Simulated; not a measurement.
# KF (Fm-3m): K_i (8-fold void), q = −1

How does the lattice of KF (Fm-3m) respond to K_i (8-fold void) at charge −1, and which states lie at the filling edge? The model is a cell of 54 host atoms with 1 K put in.

Program: an electronic-structure code. Level of theory: plane-wave PAW DFT, PBEsol and HSE06; relaxation and single points of a defect supercell at fixed charge in a uniform background. Results are calculated unless marked as measured.

## 1. The starting structure

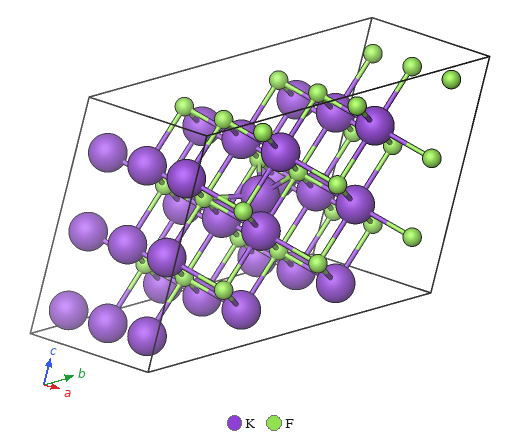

The cell as given, slightly off an axis (potassium purple, fluorine green). Bonds to atoms that aren't drawn are left out.

The cell holds 55 atoms: 28 K and 27 F. Its edges and angles: a = 11.262 Å, b = 11.262 Å, c = 11.262 Å, α = 60.0°, β = 60.0°, γ = 60.0°. It derives from KF (space group Fm-3m). Nearest the centre at fractional (0.750, 0.750, 0.083): K55 at 0.00 Å, F54 at 2.30 Å, K49 at 2.30 Å, F32 at 2.30 Å, F44 at 2.30 Å, K13 at 2.30 Å, K37 at 2.30 Å, K51 at 2.30 Å. The cell carries charge −1.

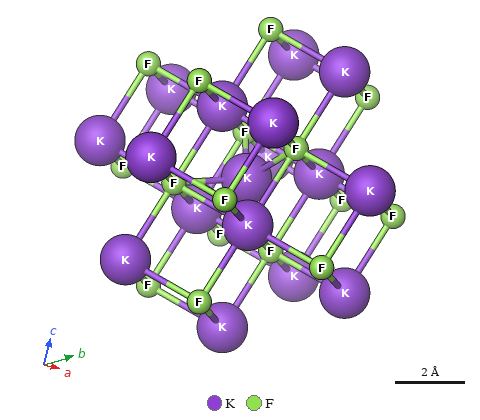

The atoms within 5 Å of the centre.

Structure file:

```xyz
55
Lattice="0.0000 7.9632 7.9632 7.9632 0.0000 7.9632 7.9632 7.9632 0.0000" Properties=species:S:1:pos:R:3 pbc="T T T"
K     0.0000    0.0000    0.0000
F     2.6544    2.6544    2.6544
K     2.6544    2.6544    0.0000
F     5.3088    5.3088    2.6544
K     5.3088    5.3088    0.0000
F     7.9632    7.9632    2.6544
K     2.6544    0.0000    2.6544
F     5.3088    2.6544    5.3088
K     5.3088    2.6544    2.6544
F     7.9632    5.3088    5.3088
K     7.9632    5.3088    2.6544
F    10.6177    7.9632    5.3088
K     5.3088    0.0000    5.3088
F     7.9632    2.6544    7.9632
K     7.9632    2.6544    5.3088
F    10.6177    5.3088    7.9632
K    10.6177    5.3088    5.3088
F    13.2721    7.9632    7.9632
K     0.0000    2.6544    2.6544
F     2.6544    5.3088    5.3088
K     2.6544    5.3088    2.6544
F     5.3088    7.9632    5.3088
K     5.3088    7.9632    2.6544
F     7.9632   10.6177    5.3088
K     2.6544    2.6544    5.3088
F     5.3088    5.3088    7.9632
K     5.3088    5.3088    5.3088
F     7.9632    7.9632    7.9632
K     7.9632    7.9632    5.3088
F    10.6177   10.6177    7.9632
K     5.3088    2.6544    7.9632
F     7.9632    5.3088   10.6177
K     7.9632    5.3088    7.9632
F    10.6177    7.9632   10.6177
K    10.6177    7.9632    7.9632
F    13.2721   10.6177   10.6177
K     0.0000    5.3088    5.3088
F     2.6544    7.9632    7.9632
K     2.6544    7.9632    5.3088
F     5.3088   10.6177    7.9632
K     5.3088   10.6177    5.3088
F     7.9632   13.2721    7.9632
K     2.6544    5.3088    7.9632
F     5.3088    7.9632   10.6177
K     5.3088    7.9632    7.9632
F     7.9632   10.6177   10.6177
K     7.9632   10.6177    7.9632
F    10.6177   13.2721   10.6177
K     5.3088    5.3088   10.6177
F     7.9632    7.9632   13.2721
K     7.9632    7.9632   10.6177
F    10.6177   10.6177   13.2721
K    10.6177   10.6177   10.6177
F    13.2721   13.2721   13.2721
K     6.6360    6.6360   11.9449
```

The host's dielectric constants go in as inputs: 2.02 for the electrons alone, 6.21 with the ions, from a response run on this crystal (DFPT, PBEsol) at that run's own cell.

The cell's shortest repeat is 11.3 Å.

## 2. Relaxation, PBEsol

Each atom starts 0.05 Å or so off its site in a random direction: a symmetric start keeps its symmetry, and would miss off-centre moves and Jahn–Teller distortions. Forces are taken at one point at (¼, ¼, ¼). The cell holds 1 electron more than the neutral one, with a uniform background that keeps it neutral on the whole.

qm1.relax/input.yaml reads:

```yaml
crystal:
  lattice:
    - [0.0, 2.6544134, 2.6544134]
    - [2.6544134, 0.0, 2.6544134]
    - [2.6544134, 2.6544134, 0.0]
  atoms:
    - { symbol: K, position: [0.0, 0.0, 0.0] }
    - { symbol: F, position: [0.5, 0.5, 0.5] }
  supercell: [3, 3, 3]
  defects: [{ interstitial: { symbol: K, position: [0.75, 0.75, 0.083333] } }]
total_charge: -1
basis:
  ecutwfc: 420
  xc_grid: 2
hamiltonian:
  xc: pbesol
  pseudopotentials: { kind: paw, paw: { folder: soft_1 }, xc_functional: pbe }
kpoints:
  mp_grid: { grid: [1, 1, 1], shift: [0.25, 0.25, 0.25] }
scf:
  occupations: { method: fixed }
  max_iter: 60
output:
  forces: true
  charged_corrections:
    epsilon: 2.02
    static_epsilon: 6.21
    defect_position: [0.75, 0.75, 0.083333]
relax:
  f_tol: 0.02
  max_steps: 60
  random_displacement: { amplitude: 0.05, seed: 7738 }
checkpoint:
  write: "../qm1.relax.run"
  compress: false
  write_wavefunctions: true
  write_every: 100000
```

Command:

```bash
dft run input.yaml --threads 4 --pin off --max-ram 14131MiB --backend cpu --events-out ev --progress --plain --runs-dir out
```

Numbers of over 12 decimals in the logs are rounded to 6 here.

The program printed:

```text
[... repeated set-up lines and file paths are left out, and long positions are rounded to six places ...]
Engine: dft, aarch64-unknown-linux-gnu
Pseudopotentials: kind: paw
Pseudopotential: K, paw, valence charge 9, recommended cutoff 420 eV (normal), soft_1/K.paw
Pseudopotential: F, paw, valence charge 7, recommended cutoff 420 eV (normal), soft_1/F.paw
Functional definition: PBEsol
  exchange = pbesol_x
  correlation = pbesol_c
Crystal: 55 atoms, lattice volume = 1009.949 Å³
Basis set: ecut = 420 eV, 19795 PW (Γ), exchange–correlation on 160×160×160 points (8 copies of the dense FFT grid, shifted against one another)
Bands: 276, of which v1, the nominal top of the filled ones, is band 221 counted from 1 (220 counted from 0)
Symmetry: 1 space group operations
k-points: 1
Non-local potential: K, projectors of the file, l = 0: 3, l = 1: 2, l = 2: 2
Non-local potential: F, projectors of the file, l = 0: 2, l = 1: 2, l = 2: 1
PAW form: soft (Blöchl's): semilocal exchange-correlation on the pseudo side does not see the compensation charge
PAW frozen core: K, regenerated for the run's functional, and the local potential with it (the file was generated under x = pbe(κ = 0.804, μ = 0.219515), c = pbe(β = 0.066725))
PAW frozen core: F, regenerated for the run's functional, and the local potential with it (the file was generated under x = pbe(κ = 0.804, μ = 0.219515), c = pbe(β = 0.066725))
PAW one-centre angular grid: K, 110 points (default); XC on 64 Gauss nodes
PAW one-centre angular grid: F, 110 points (default); XC on 64 Gauss nodes
Initial density: superposition of atomic densities (chi_scale 0.1, normalization cell, long waves kept (reshape's long-wave potential 0.35 eV rms))
Initial wavefunctions: pseudopotential atomic-orbital guess
Functional: x = pbesol(κ = 0.804, μ = 0.123457), c = pbesol(β = 0.046)
SCF iter   1: F=—  HF=-64229.454435 eV  |F-HF|=—  |Δ(HF+E_count)|=         —  Δρ=2.39e-1  dr2=5.69e2  ethr=3.10e-3  ⟨swp⟩=8.0  Hψ=1004  notcnv=0  defer=50
preconditioner: auto → Resta (q_TF=auto, 2.377 Å⁻¹)  ε∞=3.4  [insulator: Δε(μ)=0.018 eV  Ē_g=14.727 eV  n_scr=258 (ndim 8)  ℏωp=22.8 eV  f_vac=0.000  ε∞_Penn≈3.4]
SCF iter   2: F=—  HF=-64139.008902 eV  |F-HF|=—  |Δ(HF+E_count)|=    9.04e1  Δρ=1.23e-1  dr2=8.38e1  ethr=3.10e-3  ⟨swp⟩=6.0  Hψ=618  notcnv=0  defer=53
SCF iter   3: F=—  HF=-64117.909902 eV  |F-HF|=—  |Δ(HF+E_count)|=    2.11e1  Δρ=2.88e-2  dr2=6.77e0  ethr=3.10e-3  ⟨swp⟩=3.0  Hψ=495  notcnv=0  defer=54
SCF iter   4: F=—  HF=-64116.835953 eV  |F-HF|=—  |Δ(HF+E_count)|=    1.07e0  Δρ=7.05e-3  dr2=5.98e-1  ethr=1.53e-3  ⟨swp⟩=5.0  Hψ=482  notcnv=0  defer=53
SCF iter   5: F=—  HF=-64116.892355 eV  |F-HF|=—  |Δ(HF+E_count)|=   5.64e-2  Δρ=2.86e-3  dr2=7.62e-2  ethr=1.35e-4  ⟨swp⟩=3.0  Hψ=595  notcnv=0  defer=53
SCF iter   6: F=—  HF=-64116.921866 eV  |F-HF|=—  |Δ(HF+E_count)|=   2.95e-2  Δρ=2.64e-3  dr2=4.78e-2  ethr=1.72e-5  ⟨swp⟩=4.0  Hψ=421  notcnv=0  defer=53
SCF iter   7: F=—  HF=-64116.914496 eV  |F-HF|=—  |Δ(HF+E_count)|=   7.37e-3  Δρ=4.71e-4  dr2=3.18e-3  ethr=1.08e-5  ⟨swp⟩=3.0  Hψ=413  notcnv=0  defer=53
SCF iter   8: F=—  HF=-64116.917526 eV  |F-HF|=—  |Δ(HF+E_count)|=   3.03e-3  Δρ=8.22e-5  dr2=1.21e-4  ethr=7.20e-7  ⟨swp⟩=4.0  Hψ=466  notcnv=0  defer=53
SCF iter   9: F=—  HF=-64116.917552 eV  |F-HF|=—  |Δ(HF+E_count)|=   2.62e-5  Δρ=5.10e-5  dr2=2.15e-5  ethr=2.73e-8  ⟨swp⟩=3.0  Hψ=447  notcnv=0  defer=53
SCF iter  10: F=-64116.917546 eV  HF=-64116.917550 eV  |F-HF|=4.23e-6  |Δ(HF+E_count)|=   1.93e-6  Δρ=3.01e-5  dr2=5.69e-6  ethr=2.26e-9  ⟨swp⟩=5.0  Hψ=805  notcnv=0
SCF 1 converged in 10 iterations: F = -64116.917546 eV  dr2 = 5.69e-6
  greatest PAW one-centre occupation: 0.989 electrons in one spin orbital (limit 2), on the K atom at site 54 (counted from 0), in its partial waves of l = 0
relax step   1: F+E_penalty+E_count = -64116.91754569 eV  Δ(F+E_penalty+E_count) = +0.000e0 eV  max|allowed force component| = 3.123e0 eV/Å  Δτ_max = 0.0000 Å  (10 SCF iters, dr2 threshold 1.00e-5 eV, accepted)
[... the SCF cycles and remarks between the steps are left out from here to the last step ...]
relax step   2: F+E_penalty+E_count = -64119.44461302 eV  Δ(F+E_penalty+E_count) = -2.527e0 eV  max|allowed force component| = 1.303e0 eV/Å  Δτ_max = 0.1967 Å  (6 SCF iters, dr2 threshold 1.00e-4 eV, accepted)
relax step   3: F+E_penalty+E_count = -64120.48343407 eV  Δ(F+E_penalty+E_count) = -1.039e0 eV  max|allowed force component| = 4.161e-1 eV/Å  Δτ_max = 0.2000 Å  (6 SCF iters, dr2 threshold 1.00e-4 eV, accepted)
relax step   4: F+E_penalty+E_count = -64120.65778011 eV  Δ(F+E_penalty+E_count) = -1.743e-1 eV  max|allowed force component| = 1.707e-2 eV/Å  Δτ_max = 0.1502 Å  (6 SCF iters, dr2 threshold 1.77e-5 eV, accepted)
iter 1 solved again at ethr=1.31e-9 eV; its pass at ethr=3.10e-3 eV (dr2=5.78e-6 eV) is discarded
SCF iter   1: F=—  HF=-64120.657754 eV  |F-HF|=—  |Δ(HF+E_count)|=         —  Δρ=2.41e-5  dr2=5.78e-6  ethr=1.31e-9  ⟨swp⟩=1.0  Hψ=673  notcnv=0  defer=53
SCF iter   2: F=—  HF=-64120.657780 eV  |F-HF|=—  |Δ(HF+E_count)|=   2.58e-5  Δρ=1.38e-5  dr2=2.60e-6  ethr=1.31e-9  ⟨swp⟩=2.0  Hψ=448  notcnv=0  defer=53
SCF iter   3: F=—  HF=-64120.657781 eV  |F-HF|=—  |Δ(HF+E_count)|=   1.78e-6  Δρ=1.19e-5  dr2=1.02e-6  ethr=5.87e-10  ⟨swp⟩=3.0  Hψ=414  notcnv=0  defer=53
SCF iter   4: F=-64120.657781 eV  HF=-64120.657781 eV  |F-HF|=7.86e-9  |Δ(HF+E_count)|=   2.80e-8  Δρ=1.78e-6  dr2=1.86e-8  ethr=2.26e-11  ⟨swp⟩=3.0  Hψ=921  notcnv=0
SCF 5 converged in 4 iterations: F = -64120.657781 eV  dr2 = 1.86e-8
relax step   5: F+E_penalty+E_count = -64120.65778139 eV  Δ(F+E_penalty+E_count) = -1.279e-6 eV  max|allowed force component| = 1.698e-2 eV/Å  Δτ_max = 0.0000 Å  (4 SCF iters, accepted)
NSCF: frozen V_eff on 1 k-points
the band table was solved once a step of the walk had ended and its energy, with any forces and stress, was formed, with the checks that follow a solve (1205 applications of the Hamiltonian). They found nothing against the state; [...]
SCF converged after 4 iterations
Free energy (F): -64120.657781 eV
Harris-Foulkes:  -64120.657781 eV  (|F-HF|=7.86e-9)
Internal energy: -64120.657781 eV  (E = F + TS)
E sigma→0 (E₀):  -64120.657781 eV
Fermi energy:    7.893082 eV
--- Per-component energies (eV) ---
  E_band       = -3326.890320
  E_kinetic    = 12512.135061
  E_local      = -30114.006829  (includes V_loc(G=0)·N_el)
  E_nonlocal   = 2743.872316
  E_hartree    = 10809.863917
  E_xc         = -5835.784981
  E_vxc        = -7296.997009  (∫ρ·V_xc dr)
  E_paw        = -26681.060038  (= ΣΔE_a)
  E_vpaw       = -2791.642634  (= ΣTr[D̂ρ^β])
  E_aug_tail   = 0.018670  (compensation charges beyond the density's cutoff)
  E_ewald      = -27559.862637
  E_core_change = 4.166740  (= ΣΔE_core)
  E_smearing   = -0.000000  (= −TS)
  E_closure    = -0.000000  (closes the sum)
  E_deformation_potential = -13.448881  (in the stress; not in F)
  Σ components = -64120.657781   (vs F -64120.657781, Δ=0.00e0)
--- Forces (eV/Å), atoms counted from 1 ---
  atom   1  K     -0.00725925    -0.00671153    -0.00243245
  atom   2  F     -0.00082849    -0.00238046    -0.00875843
  [... 10 atoms left out ...]
  atom  13  K     -0.00648255     0.00135616     0.00693616
  [... 18 atoms left out ...]
  atom  32  F      0.00311725    -0.01485224    -0.01351029
  [... 4 atoms left out ...]
  atom  37  K      0.00039309    -0.00379935     0.00526631
  [... 6 atoms left out ...]
  atom  44  F     -0.01491542     0.00571347    -0.01507016
  [... 3 atoms left out ...]
  atom  48  F      0.00446199     0.00083727     0.00282089
  atom  49  K     -0.00663506    -0.00402998    -0.00027273
  atom  50  F      0.01151948     0.00950693     0.01185438
  atom  51  K      0.00284076     0.01037710    -0.01009860
  [... 2 atoms left out ...]
  atom  54  F     -0.01697558    -0.01389736     0.00042597
  atom  55  K      0.00109216     0.00357877     0.00877698
  max |Σ_I F_I| component: 1.02e-5 eV/Å
--- Charged-cell corrections in eV (Makov–Payne, q = -1.000 e, ε = 6.210) ---
  F (periodic)     = -64120.657781  (uncorrected; the corrections below are reported, never added to it)
  E_corr1          = +0.333762  (monopole, q²α_M/2εL)
  F Makov-Payne    = -64120.324020  (F + E_corr1; no measured alignment; for a localised charge, not one spread in a band: unchecked)
  no potential alignment in this run, which stands beside a crystal: run the host's input off dft write-host-input, and read the two finished runs by dft place-levels (neither reads a slab, a wire or a sheet, whose cell leaves a vacuum)
--- Band table (eV) ---
  k-point 0: bands = ["-24.9950", "-24.6853", "-24.6731", "-24.6711", [... 268 left out ...] "12.2425", "12.4277", "12.4288", "12.5064"]
--- Relaxed structure (5 steps of the walk, 5 accepted, 0 SCFs on fresh bases) ---
  F+E_penalty+E_count = -64120.65778139 eV   max|allowed force component| = 1.698e-2 eV/Å
  atoms:
    - { symbol: K, position: [0.001828, 0.001905, 1.6178550597846118e-5] }
    - { symbol: F, position: [0.167278, 0.167304, 0.166349] }
    [... 10 atoms left out ...]
    - { symbol: K, position: [0.055130, 0.647920, -0.018311] }
    [... 18 atoms left out ...]
    - { symbol: F, position: [0.491627, 0.836211, 0.170380] }
    [... 4 atoms left out ...]
    - { symbol: K, position: [0.647794, 0.055597, -0.017873] }
    [... 6 atoms left out ...]
    - { symbol: F, position: [0.836065, 0.492143, 0.168404] }
    [... 3 atoms left out ...]
    - { symbol: F, position: [0.836058, 0.495284, 0.829033] }
    - { symbol: K, position: [0.649044, 0.648295, -0.017351] }
    - { symbol: F, position: [0.835461, 0.836510, 0.170941] }
    - { symbol: K, position: [0.647783, 0.649638, 0.388377] }
    [... 2 atoms left out ...]
    - { symbol: F, position: [0.836116, 0.836305, 0.825138] }
    - { symbol: K, position: [0.750229, 0.750754, 0.083653] }
```

Run time: 55 s. Hardware: 4 threads of Arm Neoverse V2, shared host; peak memory 1.8 GiB.

Relaxation path:

| step | energy less that of the first step (eV) | largest force component (eV/Å) |
| --- | --- | --- |
| 1 | 0.0000 | 3.1229 |
| 2 | -2.5271 | 1.3026 |
| 3 | -3.5659 | 0.4161 |
| 4 | -3.7402 | 0.0171 |
| 5 | -3.7402 | 0.0170 |

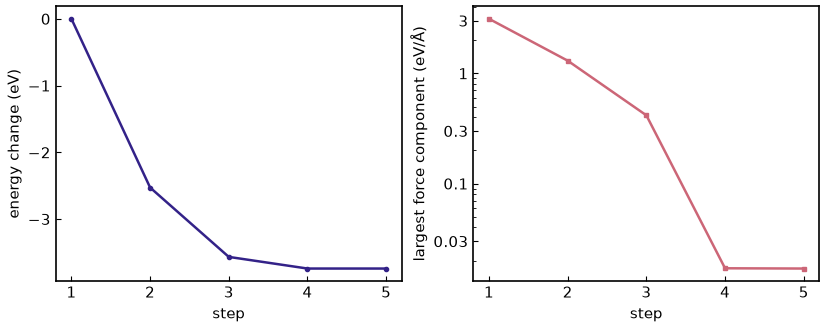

Energy and largest force along the relaxation.

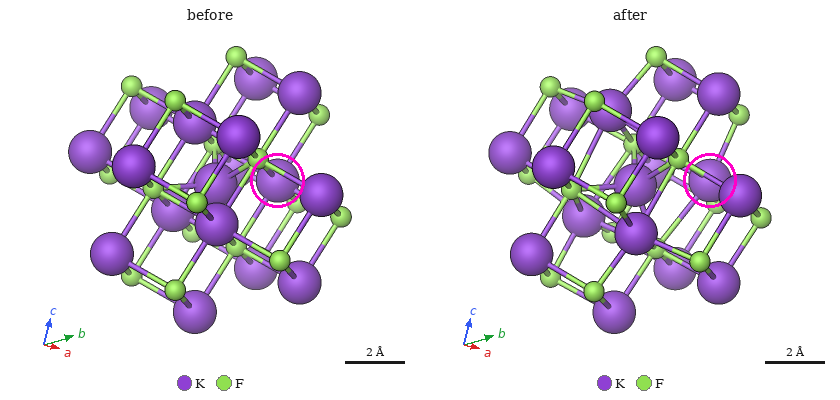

Before and after: the atoms that start within 5 Å of the centre. K37, which moves most, is ringed if it is among them.

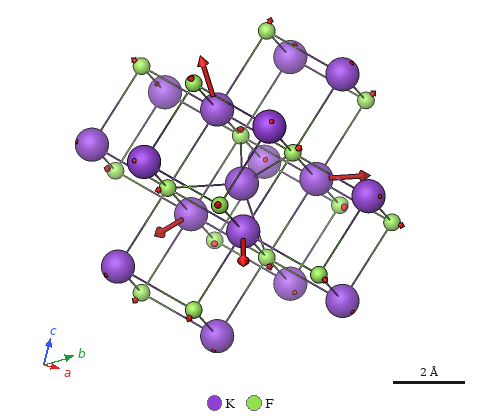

Displacements in the relaxation from the typed sites near the centre, exaggerated, the mean shift taken out; the longest in the cell stands for 0.51 Å.

The atoms that moved most (Å, from the sites as typed, ahead of the random displacement, the mean shift of all atoms taken out):

| atom | dx | dy | dz | length |
| --- | --- | --- | --- | --- |
| K37 | 0.296 | -0.295 | 0.292 | 0.510 |
| K13 | -0.299 | 0.291 | 0.289 | 0.508 |
| K51 | 0.298 | 0.286 | -0.287 | 0.503 |
| K49 | -0.289 | -0.281 | -0.287 | 0.495 |
| F34 | 0.082 | 0.016 | -0.015 | 0.085 |
| F50 | 0.055 | 0.049 | 0.042 | 0.084 |
| F12 | -0.080 | 0.013 | 0.011 | 0.082 |
| F20 | 0.077 | -0.013 | 0.016 | 0.079 |

The largest force component ends at 0.0170 eV/Å, within the tolerance of 0.02 eV/Å. The energy fell by 3.74 eV, counted from the randomly displaced start.

Neighbours of K55 at the end:

| atom | distance (Å) |
| --- | --- |
| F50 | 2.375 |
| F54 | 2.377 |
| F32 | 2.378 |
| F44 | 2.378 |
| K49 | 2.801 |
| K51 | 2.802 |
| K37 | 2.803 |
| K13 | 2.804 |

(Continued in part 2 of 2.)

[Logs are printed without paths, hosts, clocks, repeated set-up lines and the standing remarks that a program may print on its own settings, such as how far it seeks lower states.]

[Hosts, paths, dates, database ids (printed as entryN), source tags and the programs' standing remarks are cut or masked in the printed files.]

[A defect's name tells the site on which it was built; relaxed atoms can leave that site.]

[For some hosts the program warned that the k-mesh of the response run may be too coarse for force constants and the static dielectric constant; such warnings are not shown here.]
